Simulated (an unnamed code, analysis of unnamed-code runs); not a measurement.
**V_K centre in BaF2: hyperfine coupling, PBE**

Subject: V_K centre in BaF2. Wanted: its hyperfine coupling, in one set-up (PBE, 96-site cell, PBE lattice, 420 eV, k: the single point 1/4 1/4 1/4 then 2x2x2 shifted 0.5 0.5 0.5, relaxed to 0.1 eV/A). The model is a cell of 96 host atoms. The isotropic coupling follows from the spin density at the nucleus, the nuclear g-factor and the total spin.

What was measured. 19F of the F2- molecule, contact part, printed as 269 G: 753.9 MHz, by EPR (spin resonance) (quoted in “Geometry and charge distribution of H centres in the fluorite structure”, 1981, S Parker, K S Song, C R A Catlow and A M Stoneham, quoting earlier work (1974)). The runs below try to reproduce this.

Method: plane-wave PAW DFT, PBE; relaxation of all atoms of a defect supercell, in the unnamed code.

## 1. Starting point

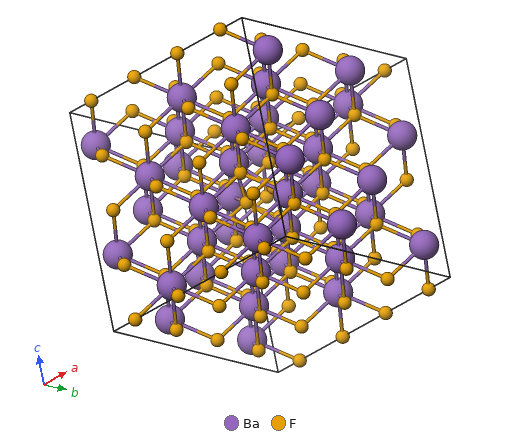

Start, viewed from a free direction; barium purple, fluorine orange. Some periodic images of atoms are drawn too.

The cell holds 96 atoms: 32 Ba and 64 F. Cell: a = 12.492 Å, b = 12.492 Å, c = 12.492 Å, α = 90.0°, β = 90.0°, γ = 90.0°. It derives from BaF2 (space group Fm-3m). Nearest the centre at fractional (0.250, 0.375, 0.375): F6 at 0.99 Å, F12 at 0.99 Å, Ba16 at 2.21 Å, Ba27 at 2.21 Å, F33 at 3.49 Å, F31 at 3.49 Å, F10 at 3.49 Å, F22 at 3.49 Å. The cell carries charge +1.

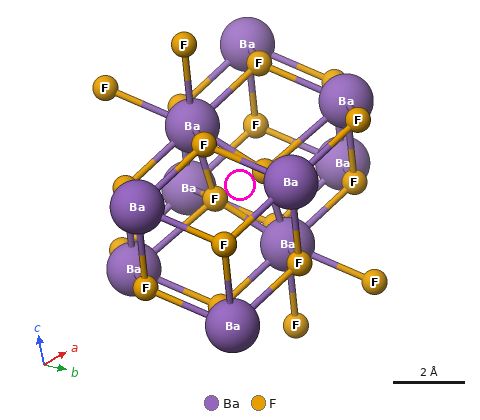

The atoms within 5 Å of the centre. A ring marks the centre wherever it is empty.

The host's primitive cell comes from a first run (plane-wave PAW DFT, PBE; relaxation of the host's cell and atoms): vectors of 4.417, 4.417 and 4.417 Å. That is 20.31 Å³ an atom, 2.2 % over the diffraction cell's volume. The supercell is built on it.

## 2. Relaxation, charge +1

Every later number rests on the structure around the defect, so the atoms are relaxed at the host's lattice first.

File relax/input.yaml:

```yaml
relax:
  f_tol: 0.1
  max_steps: 80
  escape_saddle: false
crystal:
  lattice:
    - [12.49198254, 0.0, 0.0]
    - [0.0, 12.49198254, 0.0]
    - [0.0, 0.0, 12.49198254]
  atoms:
    - { symbol: Ba, position: [0.0, 0.0, 0.0] }
    - { symbol: Ba, position: [0.0, 0.25, 0.25] }
    - { symbol: Ba, position: [0.25, 0.0, 0.25] }
    - { symbol: Ba, position: [0.25, 0.25, 0.0] }
    - { symbol: F, position: [0.125, 0.125, 0.125] }
    - { symbol: F, position: [0.171029523, 0.375, 0.375] }
    - { symbol: F, position: [0.375, 0.125, 0.375] }
    - { symbol: F, position: [0.375, 0.375, 0.125] }
    - { symbol: F, position: [0.125, 0.125, 0.375] }
    - { symbol: F, position: [0.125, 0.375, 0.125] }
    - { symbol: F, position: [0.375, 0.125, 0.125] }
    - { symbol: F, position: [0.328970477, 0.375, 0.375] }
    - { symbol: Ba, position: [0.0, 0.0, 0.5] }
    - { symbol: Ba, position: [0.0, 0.25, 0.75] }
[... 1 atom line left out ...]
    - { symbol: Ba, position: [0.25, 0.25, 0.5] }
    - { symbol: F, position: [0.125, 0.125, 0.625] }
[... 2 atom lines left out ...]
    - { symbol: F, position: [0.375, 0.375, 0.625] }
[... 1 atom line left out ...]
    - { symbol: F, position: [0.125, 0.375, 0.625] }
    - { symbol: F, position: [0.375, 0.125, 0.625] }
[... 1 atom line left out ...]
    - { symbol: Ba, position: [0.0, 0.5, 0.0] }
    - { symbol: Ba, position: [0.0, 0.75, 0.25] }
    - { symbol: Ba, position: [0.25, 0.5, 0.25] }
[... 1 atom line left out ...]
    - { symbol: F, position: [0.125, 0.625, 0.125] }
[... 1 atom line left out ...]
    - { symbol: F, position: [0.375, 0.625, 0.375] }
[... 1 atom line left out ...]
    - { symbol: F, position: [0.125, 0.625, 0.375] }
[... 1 atom line left out ...]
    - { symbol: F, position: [0.375, 0.625, 0.125] }
[... 1 atom line left out ...]
    - { symbol: Ba, position: [0.0, 0.5, 0.5] }
[... 1 atom line left out ...]
    - { symbol: Ba, position: [0.25, 0.5, 0.75] }
    - { symbol: Ba, position: [0.25, 0.75, 0.5] }
    - { symbol: F, position: [0.125, 0.625, 0.625] }
[... 5 atom lines left out ...]
    - { symbol: F, position: [0.375, 0.625, 0.625] }
[... 2 atom lines left out ...]
    - { symbol: Ba, position: [0.5, 0.25, 0.25] }
[... 3 atom lines left out ...]
    - { symbol: F, position: [0.625, 0.375, 0.375] }
    - { symbol: F, position: [0.875, 0.125, 0.375] }
    - { symbol: F, position: [0.875, 0.375, 0.125] }
    - { symbol: F, position: [0.625, 0.125, 0.375] }
    - { symbol: F, position: [0.625, 0.375, 0.125] }
[... 1 atom line left out ...]
    - { symbol: F, position: [0.875, 0.375, 0.375] }
    - { symbol: Ba, position: [0.5, 0.0, 0.5] }
[... 6 atom lines left out ...]
    - { symbol: F, position: [0.875, 0.375, 0.625] }
[... 1 atom line left out ...]
    - { symbol: F, position: [0.625, 0.375, 0.625] }
[... 2 atom lines left out ...]
    - { symbol: Ba, position: [0.5, 0.5, 0.0] }
    - { symbol: Ba, position: [0.5, 0.75, 0.25] }
[... 4 atom lines left out ...]
    - { symbol: F, position: [0.875, 0.625, 0.375] }
[... 1 atom line left out ...]
    - { symbol: F, position: [0.625, 0.625, 0.375] }
[... 3 atom lines left out ...]
    - { symbol: Ba, position: [0.5, 0.5, 0.5] }
[... 10 atom lines left out ...]
    - { symbol: F, position: [0.875, 0.875, 0.875] }
total_charge: 1
basis:
  ecutwfc: 420
  xc_grid: 2
hamiltonian:
  xc: pbe
kpoints:
  mp_grid: { grid: [1, 1, 1], shift: [0.25, 0.25, 0.25] }
magnetization:
  spin_polarized: true
  initial_magnetization: 1
  spin_locking: { lock_magnetization: hard }
scf:
  occupations: { method: fermi_dirac, width: 0.01 }
  max_iter: 120
output:
  forces: true
checkpoint:
  write: "../relax.run"
  compress: false
  write_wavefunctions: true
  write_every: 100000
```

The run is started by

```
> dft run input.yaml --threads 4 --pin off --max-ram 7536MiB --backend cpu --events-out ev --progress --plain --runs-dir out
```

Numbers of over 12 decimals in the logs are rounded to 6 here.

Log:

```text
[... repeated set-up lines and file paths are left out, and long positions are rounded to six places ...]
Engine: dft, aarch64-unknown-linux-gnu
Pseudopotentials: kind: paw
Pseudopotential: Ba, paw, valence charge 10, recommended cutoff 420 eV (normal), Ba.paw
Pseudopotential: F, paw, valence charge 7, recommended cutoff 420 eV (normal), F.paw
Functional definition: PBE
  parameter kappa = 0.804
  parameter beta = 0.066725
  exchange = pbe_x(kappa = kappa, mu = beta*pi^2/3)
  correlation = pbe_c(beta = beta)
Crystal: 96 atoms, lattice volume = 1949.369 Å³
Basis set: ecut = 420 eV, 38089 PW (Γ), exchange–correlation on 180×180×180 points (8 copies of the dense FFT grid, shifted against one another)
Bands: 480, of which v1, the nominal top of the filled ones, is band 384 counted from 1 (383 counted from 0)
Symmetry: 4 space group operations
k-points: 1
Non-local potential: Ba, projectors of the file, l = 0: 3, l = 1: 2, l = 2: 2, l = 3: 2
Non-local potential: F, projectors of the file, l = 0: 2, l = 1: 2, l = 2: 1
PAW form: soft (Blöchl's): semilocal exchange-correlation on the pseudo side does not see the compensation charge
PAW one-centre angular grid: Ba, 194 points (default); XC on 64 Gauss nodes
PAW one-centre angular grid: F, 110 points (default); XC on 64 Gauss nodes
Initial density: superposition of atomic densities (chi_scale 0.1, normalization cell, long waves kept (reshape's long-wave potential 0.08 eV rms))
Starting moments: Σ|m| = 1 μB on 96 of 96 sites
Initial wavefunctions: pseudopotential atomic-orbital guess
Functional: x = pbe(κ = 0.804, μ = 0.219515), c = pbe(β = 0.066725)
SCF iter   1: F=—  HF=-242409.546446 eV  |F-HF|=—  |Δ(HF+E_count)|=         —  Δρ=7.04e-2 (↑6.86e-2 ↓7.04e-2)  dr2=3.43e2  dr2_m=7.41e-1  M=1.000 μB ∫|m|=1.129 μB  β_m=0.30  ethr=3.10e-3  ⟨swp⟩=7.0  Hψ=4830  notcnv=0  defer=132
preconditioner: auto → Resta (q_TF=auto, 2.335 Å⁻¹)  ε∞=3.8  [insulator: Δε(μ)=1.148 eV  Ē_g=13.277 eV  σ=0.010 eV  W_gap=1.00  n_scr=436 (ndim 8)  ℏωp=22.3 eV  f_vac=0.000  D(μ)=0.00/eV (n_scr^D=0)  ε∞_Penn≈3.8]
spin=Collinear: Resta preconditioning applied to the charge; magnetization (m = ρ↑ − ρ↓) channel mixes plain (no charge-response kernel on spin).
SCF iter   2: F=—  HF=-242334.317957 eV  |F-HF|=—  |Δ(HF+E_count)|=    7.52e1  Δρ=1.99e-2 (↑1.76e-2 ↓1.99e-2)  dr2=4.93e1  dr2_m=6.25e-1  M=1.000 μB ∫|m|=1.100 μB  β_m=0.35  ethr=3.10e-3  ⟨swp⟩=4.0  Hψ=2222  notcnv=0  defer=182
SCF iter   3: F=—  HF=-242323.481468 eV  |F-HF|=—  |Δ(HF+E_count)|=    1.08e1  Δρ=1.50e-2 (↑1.04e-2 ↓1.50e-2)  dr2=2.07e1  dr2_m=3.39e-1  M=1.000 μB ∫|m|=1.114 μB  β_m=0.58  ethr=3.10e-3  ⟨swp⟩=4.0  Hψ=1516  notcnv=0  defer=180
SCF iter   4: F=—  HF=-242321.095108 eV  |F-HF|=—  |Δ(HF+E_count)|=    2.39e0  Δρ=1.79e-2 (↑8.05e-3 ↓1.79e-2)  dr2=1.44e1  dr2_m=6.58e-1  M=1.000 μB ∫|m|=1.161 μB  β_m=0.56  ethr=2.69e-3  ⟨swp⟩=5.0  Hψ=1716  notcnv=0  defer=182
SCF iter   5: F=—  HF=-242318.692991 eV  |F-HF|=—  |Δ(HF+E_count)|=    2.40e0  Δρ=1.28e-2 (↑2.37e-3 ↓1.28e-2)  dr2=4.25e0  dr2_m=7.09e-1  M=1.000 μB ∫|m|=1.177 μB  β_m=0.67  ethr=1.87e-3  ⟨swp⟩=3.0  Hψ=1826  notcnv=0  defer=182
SCF iter   6: F=—  HF=-242318.577572 eV  |F-HF|=—  |Δ(HF+E_count)|=   1.15e-1  Δρ=8.79e-3 (↑1.32e-3 ↓8.79e-3)  dr2=2.24e0  dr2_m=3.37e-1  M=1.000 μB ∫|m|=1.154 μB  β_m=0.83  ethr=5.54e-4  ⟨swp⟩=7.5  Hψ=2243  notcnv=0  defer=180
SCF iter   7: F=—  HF=-242318.858794 eV  |F-HF|=—  |Δ(HF+E_count)|=   2.81e-1  Δρ=1.11e-2 (↑4.60e-4 ↓1.11e-2)  dr2=3.01e0  dr2_m=5.55e-1  M=1.000 μB ∫|m|=1.151 μB  β_m=0.92  ethr=2.92e-4  ⟨swp⟩=6.0  Hψ=2274  notcnv=0  defer=180
SCF iter   8: F=—  HF=-242318.842373 eV  |F-HF|=—  |Δ(HF+E_count)|=   1.64e-2  Δρ=1.28e-2 (↑1.16e-3 ↓1.28e-2)  dr2=4.64e0  dr2_m=6.76e-1  M=1.000 μB ∫|m|=1.168 μB  β_m=0.60  ethr=2.92e-4  ⟨swp⟩=4.0  Hψ=1321  notcnv=0  defer=180
SCF iter   9: F=—  HF=-242318.605002 eV  |F-HF|=—  |Δ(HF+E_count)|=   2.37e-1  Δρ=6.49e-3 (↑3.93e-4 ↓6.49e-3)  dr2=1.07e0  dr2_m=1.86e-1  M=1.000 μB ∫|m|=1.084 μB  β_m=0.54  ethr=2.92e-4  ⟨swp⟩=4.0  Hψ=812  notcnv=0  defer=180
SCF iter  10: F=—  HF=-242318.622024 eV  |F-HF|=—  |Δ(HF+E_count)|=   1.70e-2  Δρ=6.24e-3 (↑3.50e-4 ↓6.24e-3)  dr2=1.05e0  dr2_m=1.72e-1  M=1.000 μB ∫|m|=1.123 μB  β_m=0.43  ethr=1.40e-4  ⟨swp⟩=2.0  Hψ=1116  notcnv=0  defer=180
SCF iter  11: F=—  HF=-242318.607053 eV  |F-HF|=—  |Δ(HF+E_count)|=   1.50e-2  Δρ=4.53e-3 (↑1.94e-4 ↓4.53e-3)  dr2=5.58e-1  dr2_m=9.09e-2  M=1.000 μB ∫|m|=1.096 μB  β_m=0.59  ethr=1.36e-4  ⟨swp⟩=3.0  Hψ=794  notcnv=0  defer=180
SCF iter  12: F=—  HF=-242318.609756 eV  |F-HF|=—  |Δ(HF+E_count)|=   2.70e-3  Δρ=6.56e-3 (↑1.21e-4 ↓6.56e-3)  dr2=1.13e0  dr2_m=1.93e-1  M=1.000 μB ∫|m|=1.086 μB  β_m=0.75  ethr=7.28e-5  ⟨swp⟩=4.0  Hψ=812  notcnv=0  defer=180
SCF iter  13: F=—  HF=-242318.609513 eV  |F-HF|=—  |Δ(HF+E_count)|=   2.43e-4  Δρ=4.69e-3 (↑1.21e-4 ↓4.69e-3)  dr2=5.80e-1  dr2_m=9.89e-2  M=1.000 μB ∫|m|=1.095 μB  β_m=0.50  ethr=7.28e-5  ⟨swp⟩=3.5  Hψ=962  notcnv=0  defer=180
SCF iter  14: F=—  HF=-242318.604598 eV  |F-HF|=—  |Δ(HF+E_count)|=   4.92e-3  Δρ=3.43e-3 (↑4.93e-5 ↓3.43e-3)  dr2=3.13e-1  dr2_m=5.28e-2  M=1.000 μB ∫|m|=1.082 μB  β_m=0.75  ethr=7.28e-5  ⟨swp⟩=1.0  Hψ=942  notcnv=0  defer=180
[...]
SCF 1 converged in 22 iterations: F = -242318.600364 eV  dr2 = 1.74e-7
  greatest PAW one-centre occupation: 0.955 electrons in one spin orbital (limit 2), on the Ba atom at site 26 (counted from 0), in its partial waves of l = 0
relax step   1: F+E_penalty+E_count = -242318.60036441 eV  Δ(F+E_penalty+E_count) = +0.000e0 eV  max|allowed force component| = 3.084e0 eV/Å  Δτ_max = 0.0000 Å  (22 SCF iters, dr2 threshold 1.00e-4 eV, accepted)
[...]
relax step   2: F+E_penalty+E_count = -242319.50915950 eV  Δ(F+E_penalty+E_count) = -9.088e-1 eV  max|allowed force component| = 5.137e-1 eV/Å  Δτ_max = 0.1999 Å  (13 SCF iters, dr2 threshold 1.00e-4 eV, accepted)
relax step   3: F+E_penalty+E_count = -242319.59849402 eV  Δ(F+E_penalty+E_count) = -8.933e-2 eV  max|allowed force component| = 3.662e-1 eV/Å  Δτ_max = 0.0753 Å  (15 SCF iters, dr2 threshold 1.65e-5 eV, accepted)
relax step   4: F+E_penalty+E_count = -242319.86342609 eV  Δ(F+E_penalty+E_count) = -2.649e-1 eV  max|allowed force component| = 4.440e-1 eV/Å  Δτ_max = 0.2000 Å  (25 SCF iters, accepted)
relax step   5: F+E_penalty+E_count = -242320.01102261 eV  Δ(F+E_penalty+E_count) = -1.476e-1 eV  max|allowed force component| = 5.163e-2 eV/Å  Δτ_max = 0.2000 Å  (11 SCF iters, dr2 threshold 1.00e-4 eV, accepted)
relax step   6: F+E_penalty+E_count = -242320.01108808 eV  Δ(F+E_penalty+E_count) = -6.547e-5 eV  max|allowed force component| = 5.084e-2 eV/Å  Δτ_max = 0.0000 Å  (8 SCF iters, accepted)
relax step   7: F+E_penalty+E_count = -242319.62426726 eV  Δ(F+E_penalty+E_count) = +3.868e-1 eV  max|allowed force component| = 6.297e-1 eV/Å  Δτ_max = 0.1323 Å  (27 SCF iters, rejected (line search))
[...]
relax step   8: F+E_penalty+E_count = -242320.01538299 eV  Δ(F+E_penalty+E_count) = -4.295e-3 eV  max|allowed force component| = 2.973e-2 eV/Å  Δτ_max = 0.0331 Å  (19 SCF iters, accepted)
NSCF: frozen V_eff on 1 k-points
the band table was solved once a step of the walk had ended and its energy, with any forces and stress, was formed, with the checks that follow a solve (3925 applications of the Hamiltonian). They found nothing against the state; [...]
SCF converged after 19 iterations
Stability checked in part: among states of this total moment the steps that led to this state did not find it unstable. No probe was made; neither looks for a lower state of another moment (fixed_total_moment; see scf.lower_state_search)
Magnetization: 1.0000 μB (384.0000 up, 383.0000 down)
Absolute magnetization: 1.0456 μB (∫|ρ↑−ρ↓|, with the PAW one-centre terms)
Spin contamination: 0.0001 ħ² per cell (⟨S²⟩ above its minimum at these occupations)
Per-site moments (μB) at R_I (Å): [(0.000774239, 1.114484), (0.000905815, 1.112915), (0.00077083, 1.115212), [... 93 left out ...]
Free energy (F): -242320.015383 eV
Harris-Foulkes:  -242320.015383 eV  (|F-HF|=3.76e-8)
Internal energy: -242319.981563 eV  (E = F + TS)
E sigma→0 (E₀):  -242319.998473 eV
Entropy (-TS):   -0.033820 eV (-0.352 meV/atom)
Fermi energy:    2.882126 (↑ 6.438524, ↓ 2.882126) eV
--- Per-component energies (eV) ---
  E_band       = -3432.770634
  E_kinetic    = 18642.961275
  E_local      = -50076.587394  (includes V_loc(G=0)·N_el)
  E_nonlocal   = 6509.260375
  E_hartree    = 18904.279408
  E_xc         = -10546.354058
  E_vxc        = -10959.931170  (∫ρ·V_xc dr)
  E_paw        = -180045.920461  (= ΣΔE_a)
  E_vpaw       = -5357.163194  (= ΣTr[D̂ρ^β])
  E_aug_tail   = 0.131793  (compensation charges beyond the density's cutoff)
  E_ewald      = -45707.752499
  E_smearing   = -0.033820  (= −TS)
  E_closure    = 0.000000  (closes the sum)
  E_deformation_potential = 14.476490  (in the stress; not in F)
  Σ components = -242320.015383   (vs F -242320.015383, Δ=0.00e0)
--- Forces (eV/Å), atoms counted from 1 ---
  atom   1  Ba    -0.01301287     0.00289636     0.00289636
  atom   2  Ba    -0.00954514     0.02270072     0.02270072
  [... 3 atoms left out ...]
  atom   6  F      0.02972604    -0.00036569    -0.00036569
  [... 2 atoms left out ...]
  atom   9  F      0.00681213    -0.00480860     0.00180344
  atom  10  F      0.00681213     0.00180344    -0.00480860
  [... 1 atom left out ...]
  atom  12  F     -0.02972604     0.00036569     0.00036569
  [... 3 atoms left out ...]
  atom  16  Ba     0.00000000    -0.00485826     0.00485826
  [... 3 atoms left out ...]
  atom  20  F     -0.00681213    -0.00180344     0.00480860
  [... 1 atom left out ...]
  atom  22  F      0.00711329    -0.00313930     0.00472960
  [... 4 atoms left out ...]
  atom  27  Ba     0.00000000     0.00485826    -0.00485826
  [... 3 atoms left out ...]
  atom  31  F     -0.00681213     0.00480860    -0.00180344
  [... 1 atom left out ...]
  atom  33  F      0.00711329     0.00472960    -0.00313930
  [... 63 atoms left out ...]
  max |Σ_I F_I| component: 1.21e-17 eV/Å
--- Band table (eV) ---
  k-point 0 ↑: bands = ["-20.0793", "-20.0178", "-20.0167", "-20.0158", [... 472 left out ...] "12.8024", "12.8510", "12.8513", "12.8516"]
  k-point 0 ↓: bands = ["-20.0774", "-20.0162", "-20.0151", "-20.0141", [... 472 left out ...] "12.8032", "12.8540", "12.8543", "12.8546"]
--- Relaxed structure (8 steps of the walk, 7 accepted, 0 SCFs on fresh bases) ---
  F+E_penalty+E_count = -242320.01538299 eV   max|allowed force component| = 2.973e-2 eV/Å
  atoms:
    - { symbol: Ba, position: [0.000108, -0.000112, -0.000112] }
    - { symbol: Ba, position: [-0.000152, 0.249595, 0.249595] }
    [... 3 atoms left out ...]
    - { symbol: F, position: [0.124065, 0.374985, 0.374985] }
    [... 2 atoms left out ...]
    - { symbol: F, position: [0.124917, 0.125142, 0.374872] }
    - { symbol: F, position: [0.124917, 0.374872, 0.125142] }
    [... 1 atom left out ...]
    - { symbol: F, position: [0.375935, 0.375015, 0.375015] }
    [... 3 atoms left out ...]
    - { symbol: Ba, position: [0.250000, 0.250252, 0.499748] }
    [... 3 atoms left out ...]
    - { symbol: F, position: [0.375083, 0.375128, 0.624858] }
    [... 1 atom left out ...]
    - { symbol: F, position: [0.124903, 0.375235, 0.624902] }
    [... 4 atoms left out ...]
    - { symbol: Ba, position: [0.250000, 0.499748, 0.250252] }
    [... 3 atoms left out ...]
    - { symbol: F, position: [0.375083, 0.624858, 0.375128] }
    [... 1 atom left out ...]
    - { symbol: F, position: [0.124903, 0.624902, 0.375235] }
    [... 63 atoms left out ...]
```

The job ended after 12 min (4 threads of Arm Neoverse V2, shared host; peak memory 5.6 GiB).

(Part 1 of 2 ends here.)

[Logs are printed without paths, hosts, clocks, repeated set-up lines and the standing remarks that a program may print on its own settings, such as how far it seeks lower states.]

[Hosts, paths, dates, database ids (printed as entryN), source tags and the programs' standing remarks are cut or masked in the printed files.]

[For some hosts the program warned that the k-mesh of the response run may be too coarse for force constants and the static dielectric constant; such warnings are not shown here.]
